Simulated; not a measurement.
# Al₇In₈Sb₁₆: geometry relaxation (part 1 of 4)

System: Al₇In₈Sb₁₆ (defect cell, 31 atoms in the cell).
Method: DFT PBE, scalar-relativistic, plane waves, PAW, spin-polarised.

The structure derives from a Materials Project entry. It belongs to a series of runs on one base structure; here: Al vacancy (site a), charge +0, atoms relaxed at the host's cell.

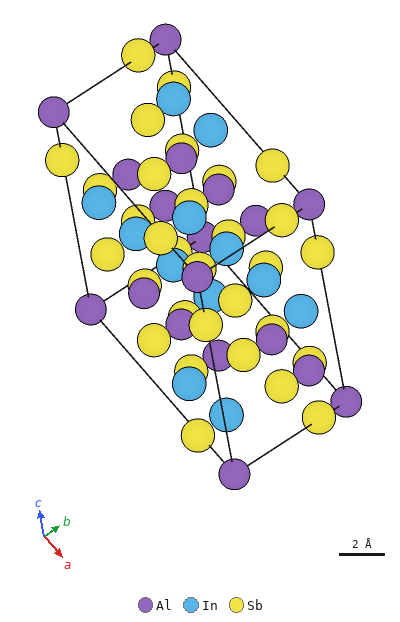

The starting structure (spheres-only view of the cell of the calculation, seen slightly off an axis). An atom can appear more than once, as a periodic image.

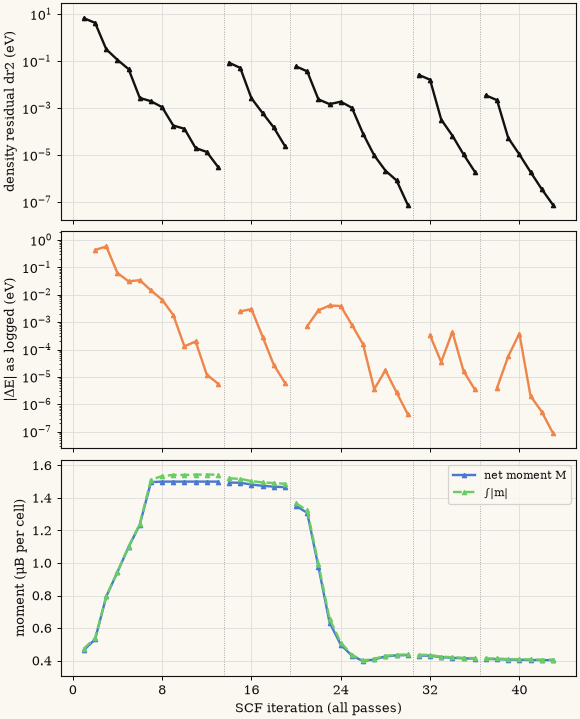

Convergence of the self-consistent field: density residual dr2, size of the energy change and magnetic moment against the SCF iteration. The dotted lines part the SCF passes of the relaxation: geometry steps, rejected trials and re-solves on a re-selected basis. The 5 passes take 6 to 13 iterations each, 43 in all. The net moment goes from 0.5 to 0.4 μB per cell, with excursions between 0.4 and 1.5 on the way.

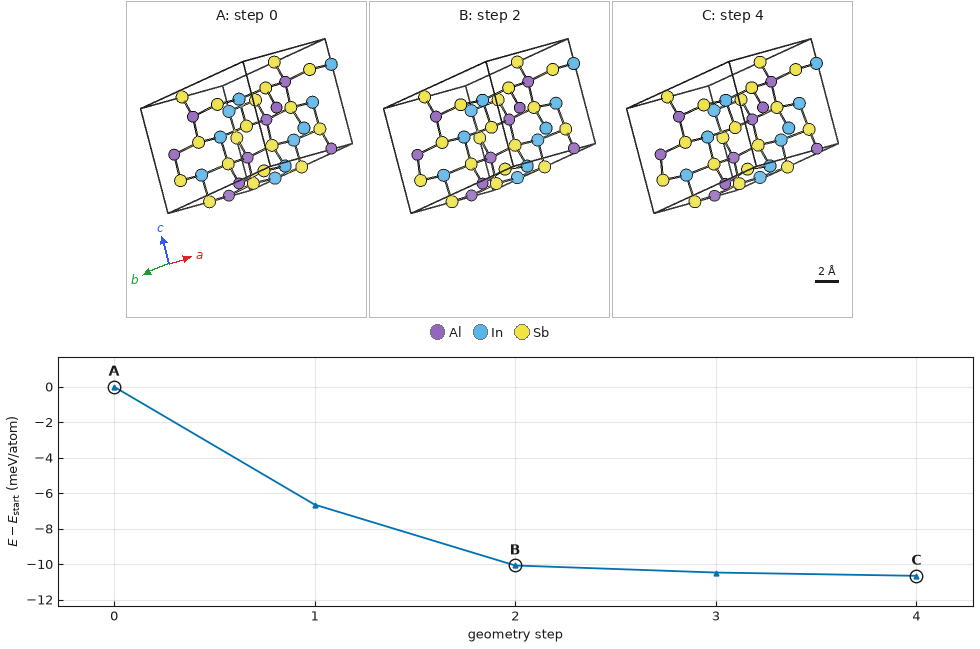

Frames of the relaxation (ball-and-stick view of the cell of the calculation (origin shifted), seen at an oblique angle) above the curves, on which the letters mark them (the first geometry is step 0 here and step 1 in the log).

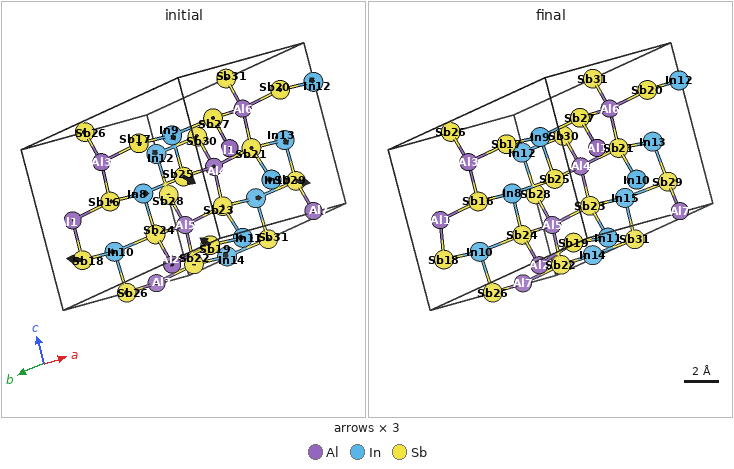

Before (left) and after (right) the relaxation, at one scale (ball-and-stick view of the cell of the calculation (origin shifted), seen at an oblique angle). The black arrows give the displacements, magnified 3 times. The atom that moves furthest is Sb25 (0.36 Å). By element the largest moves are Sb 0.36 Å, In 0.13 Å, Al 0.05 Å. The cell stays as it was. Among the contacts that change: In8–Sb25 2.752 → 2.880 Å, In14–Sb18 2.776 → 2.881 Å, Al2–Sb19 2.782 → 2.713 Å, Al4–Sb25 2.654 → 2.713 Å. Among the angles that change: Al4–Sb25–In8 114.3° → 105.0°, In10–Sb18–In14 107.7° → 99.4°, Sb22–In9–Sb25 108.9° → 116.7°. Over 4 geometry steps the energy falls by 10.7 meV per atom. Largest force component: 0.71 eV/Å at the start, 0.02 eV/Å at the end. (Atoms are counted from 1 in the order of the input.)

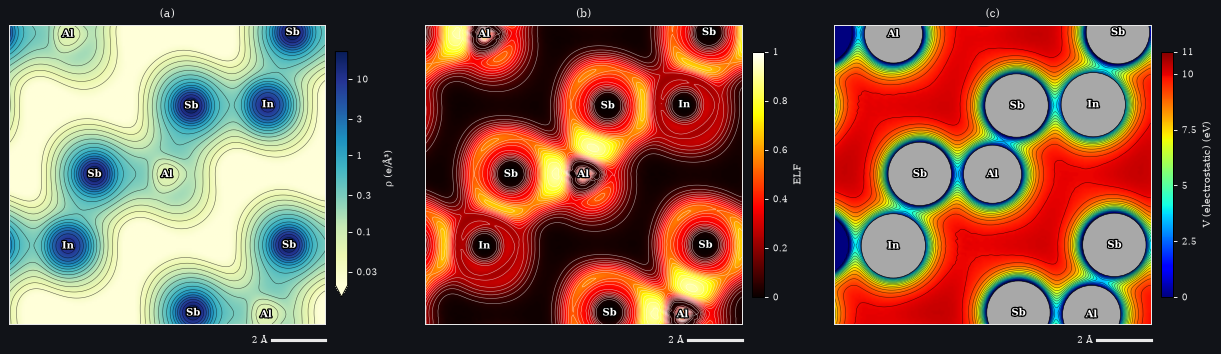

(a) valence charge density (pseudo); (b) ELF; (c) electrostatic potential (local pseudopotential plus Hartree) felt by an electron on the (101̄) plane of the calculation cell. Grey discs, where drawn, cover atomic cores. In–Sb (2.86 Å): ρ is about 0.34 e/Å³ halfway; the ELF peaks at about 0.65 between the atoms. Away from the nuclei the density in this plane falls to 0.009 e/Å³ at its lowest. Outside the cores the potential energy rises away from the atoms and is highest about 2.8 Å from the nearest atoms; outside the discs it spans about 10 eV, and its zero is arbitrary. The fields are those of the smooth PAW valence density.

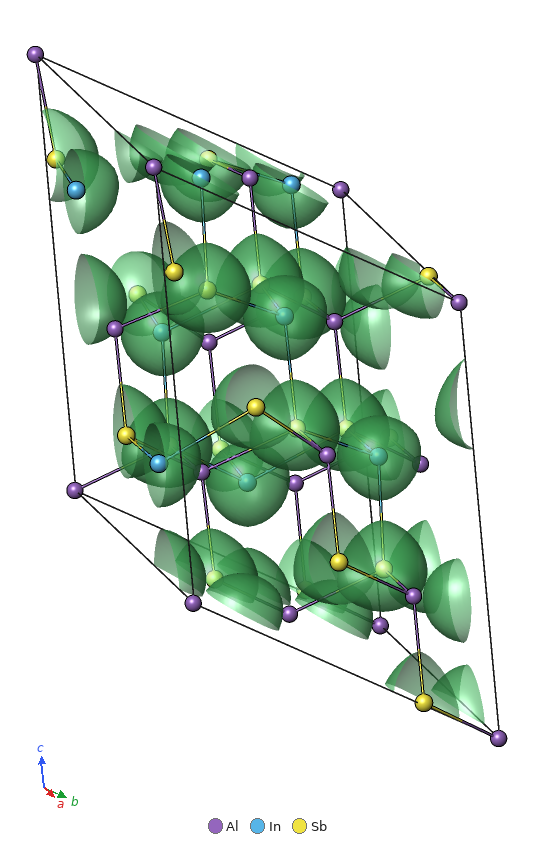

Isosurface of the valence charge density (pseudo) at 0.4 e/Å³ (green), seen slightly off an axis. Sticks mark near contacts. The outline is the calculation cell. At this value the density breaks into separate islands; it holds about 75 % of the electrons treated as valence (semicore included). It is pinched off along the Al–Sb (2.71 Å) and In–Sb (2.86 Å) contacts. On the grid the lowest density along these lines, outside the cores, is 0.3 e/Å³ (Al–Sb, 2.71 Å) and 0.33 e/Å³ (In–Sb, 2.86 Å).

The input and output of the run follow.

Input file
```yaml
crystal:
  lattice:
    - [-9.076637343, 0.0, 6.4307108725]
    - [0.0, 9.076637343, -6.4307108725]
    - [0.0, -9.076637343, -6.4307108725]
  atoms:
    - { symbol: Al, position: [0.0, 0.0, 1.0] }
    - { symbol: Al, position: [0.0, 0.5, 0.5] }
    - { symbol: Al, position: [0.0, 0.75, 0.25] }
    - { symbol: Al, position: [0.5, 0.5, 0.0] }
    - { symbol: Al, position: [0.5, 0.75, 0.75] }
    - { symbol: Al, position: [0.5, 0.25, 0.25] }
    - { symbol: Al, position: [0.5, 0.0, 0.5] }
    - { symbol: In, position: [0.25, 0.75, 0.0] }
    - { symbol: In, position: [0.25, 0.5, 0.25] }
    - { symbol: In, position: [0.25, 0.0, 0.75] }
    - { symbol: In, position: [0.25, 0.25, 0.5] }
    - { symbol: In, position: [0.75, 0.0, 0.25] }
    - { symbol: In, position: [0.75, 0.25, 0.0] }
    - { symbol: In, position: [0.75, 0.75, 0.5] }
    - { symbol: In, position: [0.75, 0.5, 0.75] }
    - { symbol: Sb, position: [0.0, 0.7588067331, 0.0088067331] }
    - { symbol: Sb, position: [0.0, 0.5088067331, 0.2588067331] }
    - { symbol: Sb, position: [-0.0047685891, -0.0001402107, 0.75316984], spin: 0.25 }
    - { symbol: Sb, position: [-0.0018728804, 0.2529002634, 0.510131689], spin: 0.25 }
    - { symbol: Sb, position: [0.5, 0.0088067331, 0.2588067331] }
    - { symbol: Sb, position: [0.5, 0.2588067331, 0.0088067331] }
    - { symbol: Sb, position: [0.5, 0.7588067331, 0.5088067331] }
    - { symbol: Sb, position: [0.5, 0.5088067331, 0.7588067331] }
    - { symbol: Sb, position: [0.25, 0.7411932669, 0.7411932669] }
    - { symbol: Sb, position: [0.2607403567, 0.5043162669, 0.9930744711], spin: 0.25 }
    - { symbol: Sb, position: [0.25, 0.9911932669, 0.4911932669] }
    - { symbol: Sb, position: [0.25, 0.2411932669, 0.2411932669] }
    - { symbol: Sb, position: [0.75, 0.9911932669, 0.9911932669] }
    - { symbol: Sb, position: [0.754675705, 0.2499297621, 0.7444515275], spin: 0.25 }
    - { symbol: Sb, position: [0.75, 0.7411932669, 0.2411932669] }
    - { symbol: Sb, position: [0.75, 0.4911932669, 0.4911932669] }
  host:
    lattice:
      - [4.5383186715, 0.0, 0.0]
      - [0.0, 4.5383186715, 0.0]
      - [0.0, 0.0, 6.4307108725]
    atoms:
      - { symbol: Al, position: [0.0, 0.0, 0.0] }
      - { symbol: In, position: [0.5, 0.5, 0.5] }
      - { symbol: Sb, position: [0.0, 0.5, 0.2323865338] }
      - { symbol: Sb, position: [0.5, 0.0, 0.7676134662] }
basis:
  ecutwfc: 420
  xc_grid: 2
kpoints:
  mp_grid: { grid: [2, 2, 2], shift: [0.5, 0.5, 0.5] }
hamiltonian:
  xc: pbe
scf:
  occupations: { method: gaussian, width: 0.02 }
output:
  forces: true
  stress: false
  eigenvalues: true
  populations: true
  charged_corrections:
    defect_position: [0.0, 0.25, 0.75]
    epsilon: [[18.0148, 0.0, 0.0], [0.0, 18.0148, 0.0], [0.0, 0.0, 16.9512]]
  write_density: true
  write_potential: true
  elf: true
  volumetric_format: npy
magnetization:
  spin_polarized: true
relax:
  adjacent_minimum: "off"
  f_tol: 0.025
  max_steps: 45
```

Run as:
```bash
dft run input.yaml --threads 4 --pin off --max-ram 10240MiB --backend cpu --events-out ev --progress --plain --runs-dir out
```

The program's output
```
Engine: dft, x86_64-unknown-linux-gnu
Pseudopotentials: kind: paw
Pseudopotential: Al, paw, valence charge 3, recommended cutoff 420 eV (normal), Al.paw
Pseudopotential: In, paw, valence charge 13, recommended cutoff 420 eV (normal), In.paw
Pseudopotential: Sb, paw, valence charge 15, recommended cutoff 420 eV (normal), Sb.paw
Functional definition: PBE
  parameter kappa = 0.804
  parameter beta = 0.06672455060314922
  exchange = pbe_x(kappa = kappa, mu = beta*pi^2/3)
  correlation = pbe_c(beta = beta)
Crystal: 31 atoms, lattice volume = 1059.593 Å³
Basis set: ecut = 420 eV, 20833 PW (Γ), exchange–correlation on 150×150×150 points (8 copies of the dense FFT grid, shifted against one another)
Bands: 220, of which v1, the nominal top of the filled ones, is band 183 counted from 1 (182 counted from 0)
Symmetry: 1 space group operations
Space group: P1 (ITA 1), of the structure as read, at distance tolerance 1.0e-4 Å
Magnetic group: BNS 1.1 (UNI 1), of the structure as read, at distance tolerance 1.0e-4 Å
k-points: 4 of 8 (time reversal used)
Non-local potential: Al, projectors of the file, l = 0: 2, l = 1: 2, l = 2: 1
Non-local potential: In, projectors of the file, l = 0: 2, l = 1: 2, l = 2: 2, l = 3: 2
Non-local potential: Sb, projectors of the file, l = 0: 2, l = 1: 2, l = 2: 2, l = 3: 2
PAW form: soft (Blöchl's): semilocal exchange-correlation on the pseudo side does not see the compensation charge
PAW one-centre angular grid: Al, 110 points (default); XC on 64 Gauss nodes
PAW one-centre angular grid: In, 590 points (default); XC on 64 Gauss nodes
PAW one-centre angular grid: Sb, 590 points (default); XC on 64 Gauss nodes
Initial density: superposition of atomic densities (chi_scale 0.1, normalization cell)
Starting moments: Σ|m| = 1 μB on 4 of 31 sites
Initial wavefunctions: pseudopotential atomic-orbital guess
Functional: x = pbe(κ = 0.804, μ = 0.2195149727645171), c = pbe(β = 0.06672455060314922)
iter 1 solved again at ethr=1.83e-3 eV; its pass at ethr=3.10e-3 eV (dr2=6.70e0 eV) is discarded
SCF iter   1: F=—  HF=-152299.571437 eV  |F-HF|=—  |Δ(HF+E_count)|=         —  Δρ=1.21e-2 (↑1.20e-2 ↓1.21e-2)  dr2=6.69e0  dr2_m=1.82e-1  M=0.465 μB ∫|m|=0.474 μB  β_m=0.30  ethr=1.83e-3  ⟨swp⟩=2.8  Hψ=9028  notcnv=0
preconditioner: auto → Kerker (q_TF=auto, 2.284 Å⁻¹)  [metal: Δε(μ)=0.011 eV  Ē_g=10.840 eV  σ=0.020 eV  W_gap=0.30  n_scr=200 (ndim 8)  ℏωp=16.3 eV  f_vac=0.006  D(μ)=22.61/eV (n_scr^D=140)]
spin=Collinear: Kerker preconditioning applied to the charge; magnetization (m = ρ↑ − ρ↓) channel mixes plain (no charge-response kernel on spin).
SCF iter   2: F=—  HF=-152299.141184 eV  |F-HF|=—  |Δ(HF+E_count)|=   4.30e-1  Δρ=9.47e-3 (↑9.42e-3 ↓9.47e-3)  dr2=4.24e0  dr2_m=8.98e-2  M=0.531 μB ∫|m|=0.539 μB  β_m=0.30  ethr=1.83e-3  ⟨swp⟩=1.1  Hψ=1761  notcnv=0
SCF iter   3: F=—  HF=-152298.560228 eV  |F-HF|=—  |Δ(HF+E_count)|=   5.81e-1  Δρ=3.16e-3 (↑2.90e-3 ↓3.16e-3)  dr2=3.19e-1  dr2_m=4.40e-2  M=0.794 μB ∫|m|=0.796 μB  β_m=0.30  ethr=1.16e-3  ⟨swp⟩=4.5  Hψ=3212  notcnv=0  defer=1
SCF iter   4: F=—  HF=-152298.497922 eV  |F-HF|=—  |Δ(HF+E_count)|=   6.23e-2  Δρ=1.88e-3 (↑1.84e-3 ↓1.88e-3)  dr2=1.14e-1  dr2_m=2.23e-2  M=0.944 μB ∫|m|=0.946 μB  β_m=0.30  ethr=8.73e-5  ⟨swp⟩=2.0  Hψ=2897  notcnv=0  defer=247
SCF iter   5: F=—  HF=-152298.528682 eV  |F-HF|=—  |Δ(HF+E_count)|=   3.08e-2  Δρ=1.49e-3 (↑1.49e-3 ↓1.42e-3)  dr2=4.56e-2  dr2_m=1.19e-2  M=1.098 μB ∫|m|=1.101 μB  β_m=0.30  ethr=3.13e-5  ⟨swp⟩=2.0  Hψ=2386  notcnv=0  defer=247
SCF iter   6: F=—  HF=-152298.562760 eV  |F-HF|=—  |Δ(HF+E_count)|=   3.41e-2  Δρ=9.15e-4 (↑9.15e-4 ↓8.72e-4)  dr2=2.73e-3  dr2_m=6.95e-3  M=1.235 μB ∫|m|=1.239 μB  β_m=1.00  ethr=1.25e-5  ⟨swp⟩=2.0  Hψ=2066  notcnv=0  defer=247
SCF iter   7: F=—  HF=-152298.577165 eV  |F-HF|=—  |Δ(HF+E_count)|=   1.44e-2  Δρ=4.55e-4 (↑4.46e-4 ↓4.55e-4)  dr2=1.97e-3  dr2_m=1.37e-3  M=1.497 μB ∫|m|=1.511 μB  β_m=1.00  ethr=7.47e-7  ⟨swp⟩=2.6  Hψ=2805  notcnv=0  defer=247
SCF iter   8: F=—  HF=-152298.583747 eV  |F-HF|=—  |Δ(HF+E_count)|=   6.58e-3  Δρ=2.12e-4 (↑1.84e-4 ↓2.12e-4)  dr2=1.10e-3  dr2_m=1.07e-4  M=1.500 μB ∫|m|=1.534 μB  β_m=1.00  ethr=5.40e-7  ⟨swp⟩=2.0  Hψ=2657  notcnv=0  defer=247
SCF iter   9: F=—  HF=-152298.585563 eV  |F-HF|=—  |Δ(HF+E_count)|=   1.82e-3  Δρ=6.00e-5 (↑5.06e-5 ↓6.00e-5)  dr2=1.82e-4  dr2_m=1.05e-5  M=1.500 μB ∫|m|=1.541 μB  β_m=0.30  ethr=3.01e-7  ⟨swp⟩=2.0  Hψ=2343  notcnv=0  defer=247
Mixer restart at iter 9: flushing history
spin-set hold released at iteration 9 (site moments contracting): the magnetisation degrees of freedom join the quasi-Newton model from the next iteration; the mixer history was flushed
SCF iter  10: F=—  HF=-152298.585693 eV  |F-HF|=—  |Δ(HF+E_count)|=   1.30e-4  Δρ=4.81e-5 (↑4.10e-5 ↓4.81e-5)  dr2=1.33e-4  dr2_m=6.54e-6  M=1.500 μB ∫|m|=1.541 μB  β_m=0.65  ethr=4.99e-8  ⟨swp⟩=1.6  Hψ=1551  notcnv=0  defer=247
preconditioner: auto → Resta (q_TF=auto, 2.284 Å⁻¹)  ε∞=3.2  [insulator: Δε(μ)=0.038 eV  Ē_g=11.084 eV  σ=0.020 eV  W_gap=0.82  n_scr=200 (ndim 8)  ℏωp=16.3 eV  f_vac=0.056  D(μ)=8.71/eV (n_scr^D=42)  ε∞_Penn≈3.2]
spin=Collinear: Resta preconditioning applied to the charge; magnetization (m = ρ↑ − ρ↓) channel mixes plain (no charge-response kernel on spin).
SCF iter  11: F=—  HF=-152298.585890 eV  |F-HF|=—  |Δ(HF+E_count)|=   1.97e-4  Δρ=1.44e-5 (↑1.44e-5 ↓1.37e-5)  dr2=2.01e-5  dr2_m=3.27e-7  M=1.500 μB ∫|m|=1.543 μB  β_m=0.74  ethr=3.63e-8  ⟨swp⟩=2.5  Hψ=2576  notcnv=0  defer=247
SCF iter  12: F=—  HF=-152298.585902 eV  |F-HF|=—  |Δ(HF+E_count)|=   1.21e-5  Δρ=1.01e-5 (↑8.13e-6 ↓1.01e-5)  dr2=1.37e-5  dr2_m=1.66e-7  M=1.500 μB ∫|m|=1.543 μB  β_m=0.78  ethr=4.28e-9  ⟨swp⟩=18.1  Hψ=15530  notcnv=0
SCF iter  13: F=-152298.585907 eV  HF=-152298.585908 eV  |F-HF|=1.59e-6  |Δ(HF+E_count)|=   5.72e-6  Δρ=4.27e-6 (↑4.18e-6 ↓4.27e-6)  dr2=3.20e-6  dr2_m=3.63e-8  M=1.500 μB ∫|m|=1.543 μB  ethr=3.77e-9  ⟨swp⟩=11.8  Hψ=11972  notcnv=0
SCF 1 converged in 13 iterations: F = -152298.585907 eV  dr2 = 3.20e-6
  greatest PAW one-centre occupation: 0.996 electrons in one spin orbital (limit 2), on the Sb atom at site 24 (counted from 0), in its partial waves of l = 2
relax step   1: F+E_penalty+E_count = -152298.58590655 eV  Δ(F+E_penalty+E_count) = +0.000e0 eV  max|allowed force component| = 7.057e-1 eV/Å  Δτ_max = 0.0000 Å  (13 SCF iters, dr2 threshold 1.56e-5 eV, accepted)
Initial density: handed on by an earlier stage of this run
Starting moments: Σ|m| = 1 μB on 4 of 31 sites; this step starts from the density that it was given
Initial wavefunctions: those handed on with the density
iter 1 solved again at ethr=2.28e-5 eV; its pass at ethr=3.10e-3 eV (dr2=8.33e-2 eV) is discarded
SCF iter   1: F=—  HF=-152298.786102 eV  |F-HF|=—  |Δ(HF+E_count)|=         —  Δρ=2.44e-3 (↑1.77e-3 ↓2.44e-3)  dr2=8.55e-2  dr2_m=2.58e-2  M=1.494 μB ∫|m|=1.520 μB  β_m=0.30  ethr=2.28e-5  ⟨swp⟩=2.0  Hψ=5980  notcnv=0  defer=249
preconditioner: auto → Kerker (q_TF=auto, 2.284 Å⁻¹)  [metal: Δε(μ)=0.007 eV  Ē_g=11.052 eV  σ=0.020 eV  W_gap=0.19  n_scr=200 (ndim 8)  ℏωp=16.3 eV  f_vac=0.055  D(μ)=23.25/eV (n_scr^D=140)]
spin=Collinear: Kerker preconditioning applied to the charge; magnetization (m = ρ↑ − ρ↓) channel mixes plain (no charge-response kernel on spin).
SCF iter   2: F=—  HF=-152298.788560 eV  |F-HF|=—  |Δ(HF+E_count)|=   2.46e-3  Δρ=1.75e-3 (↑1.31e-3 ↓1.75e-3)  dr2=5.16e-2  dr2_m=1.31e-2  M=1.493 μB ∫|m|=1.517 μB  β_m=0.65  ethr=2.28e-5  ⟨swp⟩=1.0  Hψ=1511  notcnv=0  defer=249
SCF iter   3: F=—  HF=-152298.791550 eV  |F-HF|=—  |Δ(HF+E_count)|=   2.99e-3  Δρ=1.74e-4 (↑1.57e-4 ↓1.74e-4)  dr2=2.64e-3  dr2_m=2.94e-5  M=1.482 μB ∫|m|=1.503 μB  β_m=0.82  ethr=1.41e-5  ⟨swp⟩=2.2  Hψ=2659  notcnv=0  defer=249
SCF iter   4: F=—  HF=-152298.791844 eV  |F-HF|=—  |Δ(HF+E_count)|=   2.94e-4  Δρ=5.91e-5 (↑5.91e-5 ↓5.30e-5)  dr2=6.21e-4  dr2_m=4.34e-6  M=1.474 μB ∫|m|=1.495 μB  β_m=0.89  ethr=7.24e-7  ⟨swp⟩=2.0  Hψ=2804  notcnv=0  defer=249
SCF iter   5: F=—  HF=-152298.791817 eV  |F-HF|=—  |Δ(HF+E_count)|=   2.78e-5  Δρ=2.68e-5 (↑2.68e-5 ↓2.65e-5)  dr2=1.51e-4  dr2_m=1.06e-6  M=1.469 μB ∫|m|=1.491 μB  β_m=0.95  ethr=1.70e-7  ⟨swp⟩=2.0  Hψ=2660  notcnv=0  defer=249
SCF iter   6: F=-152298.791818 eV  HF=-152298.791823 eV  |F-HF|=4.27e-6  |Δ(HF+E_count)|=   6.09e-6  Δρ=1.26e-5 (↑1.16e-5 ↓1.26e-5)  dr2=2.45e-5  dr2_m=5.50e-8  M=1.466 μB ∫|m|=1.487 μB  ethr=8.53e-9  ⟨swp⟩=17.1  Hψ=15441  notcnv=0
SCF 2 converged in 6 iterations: F = -152298.791818 eV  dr2 = 2.45e-5
[... from here on the iterations of each SCF are left out, up to the last one ...]
```

Time and hardware: the PBE relaxation behind this (31 atoms in its input) took 10 min on 4 threads of Intel Xeon Platinum 8259CL (Skylake/Cascade Lake), with a peak memory of 4.6 GiB. The machine was shared, and the program was a development build.
